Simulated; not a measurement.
System: Hf, space group P6_3/mmc (No. 194).

The given structure:
```
Hf
1.0
     3.19894    0.00000    0.00000
    -1.59947    2.77036    0.00000
     0.00000    0.00000    5.04375
Hf
2
Cartesian
  0.0000 1.8469 1.2609
  1.5995 0.9235 3.7828
```

Computed with an electronic-structure code: third-order Birch-Murnaghan fit to density functional energies at scaled volumes of the given relaxed cell, shape and atoms relaxed at each volume; energies count from the fitted minimum; plane waves with PAW datasets, Γ-centred k mesh. Level: r2SCAN, no spin polarisation.

- wave cutoff: 500 eV
- k mesh: 18×18×8
- occupations: Gaussian
- smearing width: 0.1 eV

Describe the result: the energy above the minimum and pressure against volume. The volume takes the values 21.008, 21.679, 22.349, 23.020, 23.690 Å³/atom.

A third-order Birch–Murnaghan fit gives V0 = 22.34 Å³/atom, B0 = 110 GPa and B′ = 3.4. The energy above the minimum is 30.0 meV/atom at volume 21.008 Å³/atom and 25.7 meV/atom at 23.690 Å³/atom; the lowest computed point is at volume 22.349 Å³/atom (0.0 meV/atom). The pressure falls from 7.56 GPa at volume 21.008 Å³/atom to −5.84 GPa at 23.690 Å³/atom, and changes sign near 22.35 Å³/atom. The solid is metallic at every point.

```csv
volume (Å³/atom),energy above the minimum (meV/atom),pressure (GPa)
21.008,30.0,7.56
21.679,7.1,3.53
22.349,0.0,-0.01
23.020,6.8,-3.11
23.690,25.7,-5.84
```

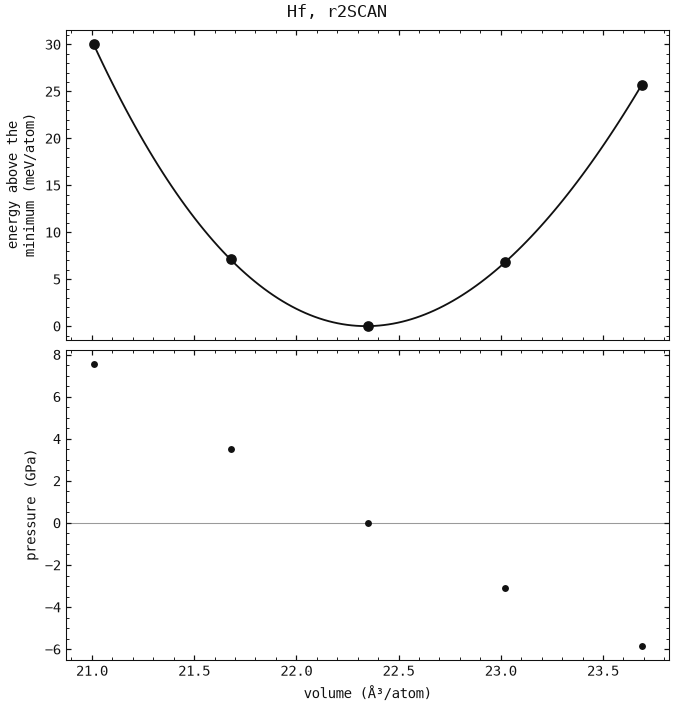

Wall-clock times with 2 atoms in the input, where recorded: r2SCAN fixed-volume relaxation (4 runs), 18 to 30 s each; r2SCAN cell relaxation, 42 s. They ran on one thread of AMD EPYC 9R45 (Zen 5). Launch command: `dft run input.yaml --threads 1 --pin off --max-ram 2560MiB --backend cpu --events-out ev --progress --plain --runs-dir out`. This isn't a like-for-like benchmark. The hosts were shared with other jobs. The program was a development build.
